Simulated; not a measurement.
# The crystal structure of V₂CoO₆

V₂CoO₆ (space group C2/m, No. 12), with a = 9.082 Å, b = 3.414 Å, c = 6.378 Å and β = 113.0°. This is the relaxed structure, by LDA.

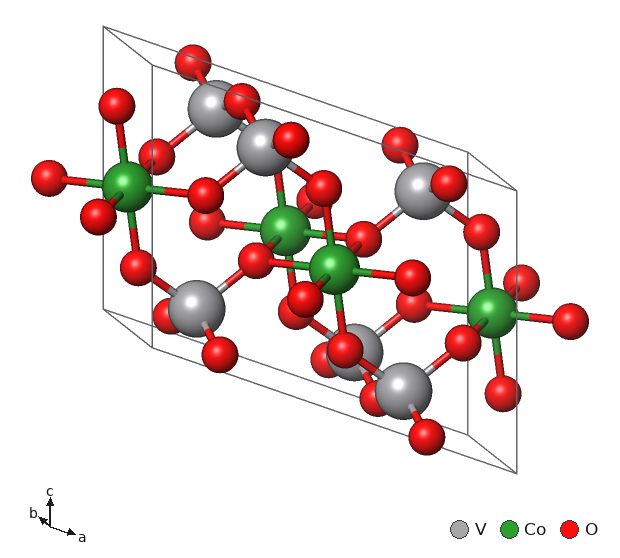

Thin lines mark the conventional cell. Atoms beyond the cell are drawn where they complete the neighbours of those inside.

## Questions

1. How many O atoms surround each V, and how far away?
2. How many O atoms surround each Co, and how far away?

## Answers

1. Four O, two at 1.68–1.69 Å and two at 1.81 Å.
2. Six O, two at 1.86 Å and four at 2.11 Å.

The run says nothing on whether this crystal structure is the stable one.

Run time: 11 min on 4 threads of Arm Neoverse V2, shared host (cell relaxation, LDA, spin-polarised, V2CoO6, 9 atoms, k-mesh 10×10×6, cutoff 420 eV).
